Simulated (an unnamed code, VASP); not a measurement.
# YSb in two plane-wave programs, part 2 of 2

One calculation is typed for both programs; each brings its own data sets and cutoff. How far apart do they land?

VASP 6.6.1 and the unnamed code.

So far. Step 3 (VASP: band structure, LDA): The run ends at a pressure of 0.12 GPa.

**5. VASP: band structure, LDA, spin-orbit coupling**

Level of this step: LDA, spin-orbit coupling; plane waves and PAW (Sb, Y_sv) (VASP).

The same path points are solved in both programs, so levels can be compared one by one. The cell compared in this pair holds 58.56 Å³, against 55.71 Å³ for the pair before.

File INCAR:

```
SYSTEM = YSb
PREC = Accurate
ENCUT = 350
EDIFF = 1E-06
NELM = 100
ISMEAR = 0
SIGMA = 0.03
LREAL = .FALSE.
ALGO = Normal
GGA = CA
LNONCOLLINEAR = .TRUE.
MAGMOM = 0 0 0 0 0 0
NBANDS = 28
GGA_COMPAT = .FALSE.
LASPH = .TRUE.
LSORBIT = .TRUE.
LMAXMIX = 4
LORBIT = 11
LWAVE = .FALSE.
LCHARG = .FALSE.
KPAR = 4
```

File POSCAR:

```
YSb
1.0
    0.0000000000      3.0822500000      3.0822500000
    3.0822500000      0.0000000000      3.0822500000
    3.0822500000      3.0822500000      0.0000000000
Sb Y
1 1
Direct
    0.0000000000      0.0000000000      0.0000000000
    0.5000000000      0.5000000000      0.5000000000
```

File KPOINTS:

```
Automatic mesh
0
Gamma
6 6 6
0 0 0
```

File KPOINTS_OPT:

```
Line mode
10
Line-mode
Reciprocal
  0.00000000   0.00000000   0.00000000 GAMMA
  0.50000000   0.00000000   0.50000000 X

  0.50000000   0.00000000   0.50000000 X
  0.50000000   0.25000000   0.75000000 W

  0.50000000   0.25000000   0.75000000 W
  0.37500000   0.37500000   0.75000000 K

  0.37500000   0.37500000   0.75000000 K
  0.00000000   0.00000000   0.00000000 GAMMA

  0.00000000   0.00000000   0.00000000 GAMMA
  0.50000000   0.50000000   0.50000000 L

  0.50000000   0.50000000   0.50000000 L
  0.62500000   0.25000000   0.62500000 U

  0.62500000   0.25000000   0.62500000 U
  0.50000000   0.25000000   0.75000000 W

  0.50000000   0.25000000   0.75000000 W
  0.50000000   0.50000000   0.50000000 L

  0.50000000   0.50000000   0.50000000 L
  0.37500000   0.37500000   0.75000000 K

  0.62500000   0.25000000   0.62500000 U
  0.50000000   0.00000000   0.50000000 X
```

Potentials, in the order of the species: Sb and Y_sv (LDA family, release 64).

The run is started by

```
mpirun -np 4 vasp_ncl
```

Numbers of over 12 decimals in the logs are rounded to 6 here.

The program printed:

```text
[... set-up lines as in an earlier step ...]
 entering main loop
       N       E                     dE             d eps       ncg     rms          rms(c)
DAV:   1     0.642107464842E+02    0.64211E+02   -0.53863E+03   904   0.745E+02
DAV:   2    -0.896557648232E+01   -0.73176E+02   -0.68799E+02  1068   0.213E+02
DAV:   3    -0.147864115649E+02   -0.58208E+01   -0.57206E+01  1492   0.422E+01
DAV:   4    -0.151651237965E+02   -0.37871E+00   -0.37539E+00  1224   0.100E+01
[...]
DAV:  12    -0.143176371958E+02   -0.12046E-05   -0.76679E-05  1168   0.528E-02    0.149E-02
DAV:  13    -0.143176359521E+02    0.12437E-05   -0.60091E-06   968   0.182E-02    0.840E-03
DAV:  14    -0.143176361154E+02   -0.16332E-06   -0.15899E-06   916   0.948E-03
   1 F= -.14317636E+02 E0= -.14317629E+02  d E =-.132662E-04  mag=     0.0000     0.0000     0.0000
 Start KPOINTS_OPT (optional k-point list driver)
k-point batch [1-16\100]
       N       E                     dE             ncg
DAV:   1    -0.147517116609E+04   -0.60825E+04      912
DAV:   2    -0.255350984305E+04   -0.10783E+04     1132
DAV:   3    -0.264304866433E+04   -0.89539E+02     1388
DAV:   4    -0.264875867228E+04   -0.57100E+01     1196
DAV:   5    -0.264890408896E+04   -0.14542E+00     1176
DAV:   6    -0.264890535257E+04   -0.12636E-02     1116
DAV:   7    -0.264890538166E+04   -0.29086E-04     1212
DAV:   8    -0.264890538190E+04   -0.24564E-06      788
[...]
k-point batch [97-100\100]
       N       E                     dE             ncg
DAV:   2     0.432712107503E+04   -0.26188E+03      300
DAV:   3     0.430627509150E+04   -0.20846E+02      340
DAV:   4     0.430535026725E+04   -0.92482E+00      304
DAV:   5     0.430533132454E+04   -0.18943E-01      288
DAV:   6     0.430533120860E+04   -0.11593E-03      280
DAV:   7     0.430533120259E+04   -0.60117E-05      304
DAV:   8     0.430533120255E+04   -0.44651E-07      208
```

From OUTCAR (step 5):

```text
  Total       -1.1754971     -1.1754971     -1.1754971      0.0000000     -0.0000000     -0.0000000
  in kB      -32.1587071    -32.1587071    -32.1587071      0.0000000     -0.0000000     -0.0000000
  external PRESSURE =     -32.1587071 kB  Pullay stress =       0.0000000 kB

 POSITION                                       TOTAL-FORCE (eV/Angst)
 -----------------------------------------------------------------------------------
      0.00000      0.00000      0.00000        -0.000000     -0.000000     -0.000000
      3.08225      3.08225      3.08225         0.000000      0.000000      0.000000
 -----------------------------------------------------------------------------------
    total drift:                                0.000000      0.000000      0.000000

  FREE ENERGIE OF THE ION-ELECTRON SYSTEM (eV)
  ---------------------------------------------------
  free  energy   TOTEN  =       -14.3176361154 eV

  energy  without entropy=      -14.3176228492  energy(sigma->0) =      -14.31762948

 magnetization (x)
# of ion       s       p       d       f       tot
--------------------------------------------------
    1        0.000   0.000   0.000   0.000   0.000
    2       -0.000  -0.000   0.000   0.000  -0.000
--------------------------------------------------
tot         -0.000  -0.000   0.000   0.000  -0.000

 magnetization (y)
# of ion       s       p       d       f       tot
--------------------------------------------------
    1        0.000   0.000   0.000   0.000   0.000
    2        0.000   0.000   0.000  -0.000   0.000
--------------------------------------------------
tot          0.000   0.000   0.000  -0.000   0.000

 magnetization (z)
# of ion       s       p       d       f       tot
--------------------------------------------------
    1       -0.000  -0.000  -0.000   0.000  -0.000
    2        0.000  -0.000   0.000  -0.000   0.000
--------------------------------------------------
tot          0.000  -0.000  -0.000  -0.000  -0.000

[... 3 further parts left out ...]
[key lines of the parts left out:]
E-fermi :   4.9387
```

The run ends at a pressure of -3.22 GPa.

**6. The unnamed code: band structure, LDA, spin-orbit coupling**

The same cell, functional (in two slightly different forms), mesh and smearing now go to the unnamed code, which takes its cutoff from its data sets.

File input.yaml:

```yaml
crystal:
  lattice:
    - [0.0, 3.08225, 3.08225]
    - [3.08225, 0.0, 3.08225]
    - [3.08225, 3.08225, 0.0]
  atoms:
    - { symbol: Sb, position: [0.0, 0.0, 0.0] }
    - { symbol: "Y", position: [0.5, 0.5, 0.5] }
hamiltonian:
  xc: lda
  pseudopotentials: { kind: paw_fr }
magnetization:
  noncollinear: true
  spin_orbit: true
kpoints:
  mp_grid: { grid: [6, 6, 6] }
  band_path:
    path:
      - [0.0, 0.0, 0.0]
      - [0.16667, 0.0, 0.16667]
      - [0.33333, 0.0, 0.33333]
      - [0.5, 0.0, 0.5]
      - [0.5, 0.08333, 0.58333]
      - [0.5, 0.19444, 0.69444]
      - [0.5, 0.25, 0.75]
      - [0.45833, 0.29167, 0.75]
      - [0.40278, 0.34722, 0.75]
      - [0.375, 0.375, 0.75]
      - [0.20833, 0.20833, 0.41667]
      - [0.08333, 0.08333, 0.16667]
      - [0.0, 0.0, 0.0]
      - [0.22222, 0.22222, 0.22222]
      - [0.38889, 0.38889, 0.38889]
      - [0.51389, 0.47222, 0.51389]
      - [0.55556, 0.38889, 0.55556]
      - [0.61111, 0.27778, 0.61111]
      - [0.61111, 0.25, 0.63889]
      - [0.56944, 0.25, 0.68056]
      - [0.51389, 0.25, 0.73611]
      - [0.5, 0.27778, 0.72222]
      - [0.5, 0.38889, 0.61111]
      - [0.5, 0.47222, 0.52778]
      - [0.48611, 0.48611, 0.52778]
      - [0.43056, 0.43056, 0.63889]
      - [0.38889, 0.38889, 0.72222]
      - [0.59722, 0.19444, 0.59722]
      - [0.55556, 0.11111, 0.55556]
      - [0.5, 0.0, 0.5]
    npoints: 1
scf:
  occupations: { method: gaussian, width: 0.03 }
  n_extra_bands: 14
output:
  forces: true
  stress: true
  eigenvalues: true
```

The run is started by

```
dft run input.yaml --threads 2 --pin off --max-ram 4608MiB --backend cpu --events-out ev --progress --plain --runs-dir out
```

The program printed:

```text
[...]
non-collinear run that drives no moment, with spin-orbit: no starting moment large enough to seed its density (crystal.atoms[].spin), no starting occupations that ask for one, no magnetisation constraint and no magnetic field, so the semilocal B_xc is pinned to zero
Crystal: 2 atoms, lattice volume = 58.564 Å³
Basis set: ecut = 420 eV, 1139 PW (Γ)
[...]
k-point 1: bands = [... 22 lower, 9.2987, 9.2987, 9.5539, 9.5539, 11.3351, 11.3351, 11.3467, 11.3467, ... 10 higher]
  k-point 2: bands = [... 22 lower, 8.2862, 8.2862, 8.5609, 8.5609, 11.9824, 11.9824, 12.1485, 12.1485, ... 10 higher]
  k-point 15: bands = [... 22 lower, 7.8051, 7.8051, 8.0658, 8.0658, 11.2317, 11.2317, 12.6372, 12.6372, ... 10 higher]
[key lines of the parts left out:]
SCF converged after 7 iterations
Magnetization: |M| = 0.0000 μB,  M = (+0.0000, +0.0000, +0.0000) μB
Free energy (F): -10086.849677 eV
Fermi energy:    9.766271 eV
P = ⅓ Tr σ = -3.3772 GPa (-33.772 kbar)
```

The job ended after 5.2 s (2 threads of Intel Xeon Platinum 8375C at 2.90GHz (Ice Lake), shared host; peak memory 0.55 GiB; 10 s of CPU time).

**7. Differences**

What differs besides the data sets and the points named for the pairs above, as far as they apply: spin-orbit coupling enters by fully relativistic files in the unnamed code and inside the spheres in VASP; the data sets hold 26 valence electrons in the unnamed code (fully relativistic PAW (standard-fr) files) and 16 in VASP. Total energies have different zeros and are not compared.

Compared:

```csv
quantity,unnamed code,VASP,difference
pressure (GPa),-3.38,-3.22,-0.16
```

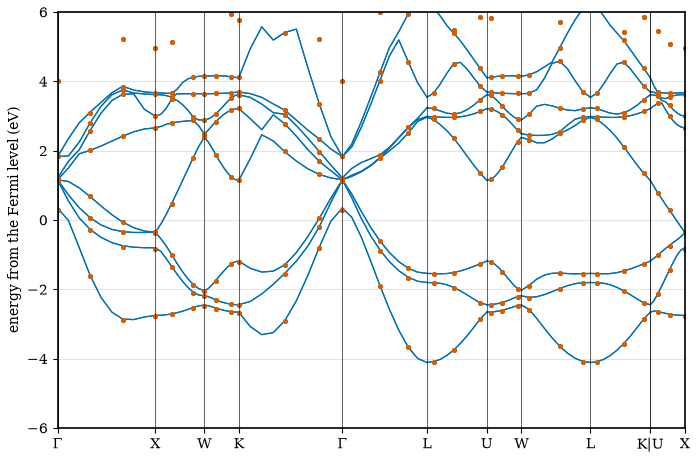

Bands from VASP (lines) and levels from the unnamed code (dots). Dots without a line are higher empty bands that the VASP plot leaves out.

Levels from 3 eV below to 2 eV above the Fermi level differ by 14 meV r.m.s. and 53 meV at most; each VASP level is matched to the nearest of the unnamed code, which flatters the figure a little.

**8. VASP: band structure, r2SCAN, spin-orbit coupling**

Levels along a path test the potential and the projectors away from the mesh points.

INCAR: that of step 5 with these lines changed.

```diff
@@ -9,3 +9,4 @@
 ALGO = Normal
-GGA = CA
+METAGGA = R2SCAN
+LASPH = .TRUE.
 LNONCOLLINEAR = .TRUE.
@@ -14,3 +15,2 @@
 GGA_COMPAT = .FALSE.
-LASPH = .TRUE.
 LSORBIT = .TRUE.
```

POSCAR is that of step 5.

KPOINTS is that of step 5.

KPOINTS_OPT is that of step 5.

PAW data sets: Sb and Y_sv (PBE family, release 64).

The run is started by

```
mpirun -np 4 vasp_ncl
```

The program printed:

```text
[banner, memory and clock lines left out]
running    4 mpi-ranks, on    1 nodes
[...]
|                                                                             |
|               ----> ADVICE to this user running VASP <----                  |
|                                                                             |
|     You enforced a specific xc type in the INCAR file but a different       |
|     [... a line on the potential file left out ...]
|     I HOPE YOU KNOW WHAT YOU ARE DOING!                                     |
|                                                                             |

 LDA part: xc-table for (None), standard interpolation
 POSCAR, INCAR and KPOINTS ok, starting setup
[...]
entering main loop
       N       E                     dE             d eps       ncg     rms          rms(c)
DAV:   1     0.271509548716E+02    0.27151E+02   -0.56205E+03   904   0.772E+02
DAV:   2    -0.460266626915E+02   -0.73178E+02   -0.68750E+02  1052   0.219E+02
[...]
DAV:  13    -0.488857591743E+02   -0.55427E-06   -0.79160E-06  1160   0.188E-02
   1 F= -.48885759E+02 E0= -.48885758E+02  d E =-.189693E-05  mag=    -0.0000     0.0000    -0.0000
 Start KPOINTS_OPT (optional k-point list driver)
k-point batch [1-16\100]
       N       E                     dE             ncg
DAV:   1    -0.158689897417E+04   -0.61942E+04      912
DAV:   2    -0.269532135872E+04   -0.11084E+04     1124
DAV:   3    -0.278662078780E+04   -0.91299E+02     1368
DAV:   4    -0.279306734571E+04   -0.64466E+01     1228
DAV:   5    -0.279323830449E+04   -0.17096E+00     1184
DAV:   6    -0.279323977727E+04   -0.14728E-02     1144
DAV:   7    -0.279323980598E+04   -0.28707E-04     1212
DAV:   8    -0.279323980628E+04   -0.29989E-06      784
[...]
k-point batch [97-100\100]
       N       E                     dE             ncg
DAV:   1     0.456091552759E+04   -0.20460E+04      240
DAV:   2     0.429079300716E+04   -0.27012E+03      292
DAV:   3     0.426939995584E+04   -0.21393E+02      340
DAV:   4     0.426842178050E+04   -0.97818E+00      304
DAV:   5     0.426840310111E+04   -0.18679E-01      304
DAV:   6     0.426840299641E+04   -0.10471E-03      272
DAV:   7     0.426840299111E+04   -0.52973E-05      304
DAV:   8     0.426840299107E+04   -0.37478E-07      208
```

Parts of OUTCAR (step 8):

```text
  Total        0.5591689      0.5591689      0.5591689     -0.0000000     -0.0000000      0.0000000
  in kB       15.2974841     15.2974841     15.2974841     -0.0000000     -0.0000000      0.0000000
  external PRESSURE =      15.2974841 kB  Pullay stress =       0.0000000 kB

 POSITION                                       TOTAL-FORCE (eV/Angst)
 -----------------------------------------------------------------------------------
      0.00000      0.00000      0.00000         0.000000      0.000000     -0.000000
      3.08225      3.08225      3.08225        -0.000000     -0.000000      0.000000
 -----------------------------------------------------------------------------------
    total drift:                                0.000000      0.000000      0.000000

  FREE ENERGIE OF THE ION-ELECTRON SYSTEM (eV)
  ---------------------------------------------------
  free  energy   TOTEN  =       -48.8857591743 eV

  energy  without entropy=      -48.8857572774  energy(sigma->0) =      -48.88575823

 magnetization (x)
# of ion       s       p       d       f       tot
--------------------------------------------------
    1        0.000   0.000   0.000   0.000   0.000
    2        0.000   0.000   0.000  -0.000   0.000
--------------------------------------------------
tot          0.000   0.000   0.000  -0.000   0.000

 magnetization (y)
# of ion       s       p       d       f       tot
--------------------------------------------------
    1        0.000   0.000  -0.000   0.000  -0.000
    2       -0.000  -0.000   0.000   0.000  -0.000
--------------------------------------------------
tot         -0.000  -0.000  -0.000   0.000  -0.000

 magnetization (z)
# of ion       s       p       d       f       tot
--------------------------------------------------
    1       -0.000   0.000  -0.000   0.000  -0.000
    2        0.000   0.000  -0.000   0.000  -0.000
--------------------------------------------------
tot         -0.000   0.000  -0.000   0.000  -0.000

[... 2 parts as in an earlier step ...]

[... 1 further part left out ...]
[key lines of the parts left out:]
E-fermi :   5.1732
```

The run ends at a pressure of 1.53 GPa.

**9. The unnamed code: band structure, r2SCAN, spin-orbit coupling**

The same cell, functional, mesh and smearing now go to the unnamed code, which takes its cutoff from its data sets.

input.yaml: that of step 6 with these lines changed.

```diff
@@ -9,3 +9,3 @@
 hamiltonian:
-  xc: lda
+  xc: r2scan
   pseudopotentials: { kind: paw_fr }
```

The run is started by

```
dft run input.yaml --threads 2 --pin off --max-ram 4608MiB --backend cpu --events-out ev --progress --plain --runs-dir out
```

The program printed:

```text
[...]
Crystal: 2 atoms, lattice volume = 58.564 Å³
Basis set: ecut = 500 eV, 1459 PW (Γ), exchange–correlation on 128×128×128 points (64 copies of the dense FFT grid, shifted against one another)
Bands: 40, of which v1, the nominal top of the filled ones, is band 26 counted from 1 (25 counted from 0)
[...]
k-point 1: bands = [... 22 lower, 9.5113, 9.5113, 9.7561, 9.7561, 11.8819, 11.8819, 11.8845, 11.8845, ... 10 higher]
  k-point 2: bands = [... 22 lower, 8.4455, 8.4455, 8.7115, 8.7115, 12.6394, 12.6394, 12.7461, 12.7461, ... 10 higher]
  k-point 15: bands = [... 22 lower, 7.9519, 7.9519, 8.2137, 8.2137, 11.7279, 11.7279, 13.2359, 13.2359, ... 10 higher]
[key lines of the parts left out:]
SCF converged after 7 iterations
Magnetization: |M| = 0.0000 μB,  M = (+0.0000, +0.0000, +0.0000) μB
Free energy (F): -10346.187955 eV
Fermi energy:    10.128029 eV
P = ⅓ Tr σ = 1.4810 GPa (14.810 kbar)
```

Run time: 11 s. Hardware: 2 threads; peak memory 0.69 GiB.

**10. Differences**

What differs besides the data sets and the points named for the pairs above, as far as they apply: VASP keeps PBE cores, the unnamed code makes them for the functional; the cutoff is 500 eV in the unnamed code and 350 eV in VASP. Total energies have different zeros and are not compared.

Compared:

```csv
quantity,unnamed code,VASP,difference
pressure (GPa),1.48,1.53,-0.05
```

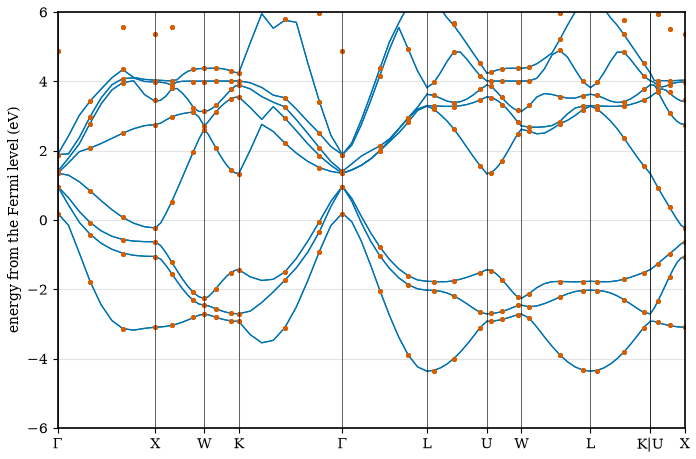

Bands from VASP (lines) and levels from the unnamed code (dots). Dots without a line are higher empty bands that the VASP plot leaves out.

Levels from 3 eV below to 2 eV above the Fermi level differ by 7 meV r.m.s. and 32 meV at most; each VASP level is matched to the nearest of the unnamed code, which flatters the figure a little. The unnamed code's pressure holds a Pulay correction of 0.03 GPa; VASP's holds none.

**11. Results**

* r.m.s. difference of levels near the Fermi level (band structure, LDA): 9.4 meV
* r.m.s. difference of levels near the Fermi level (band structure, LDA, spin-orbit coupling): 14 meV
* r.m.s. difference of levels near the Fermi level (band structure, r2SCAN, spin-orbit coupling): 7.5 meV

The r.m.s. difference of levels near the Fermi level is 14 meV (band structure, LDA, spin-orbit coupling), within the 80 meV picked in this series as the mark of a large difference. How closely two codes agree says nothing of how well the functional describes the real material.

[Lines on the potential files, build, host, timing and source positions are cut from VASP's logs without a mark.]

[Logs are printed without paths, hosts, clocks, repeated set-up lines and the standing remarks that a program may print on its own settings, such as how far it seeks lower states.]

[Hosts, paths, dates, database ids (printed as entryN), source tags and the programs' standing remarks are cut or masked in the printed files.]
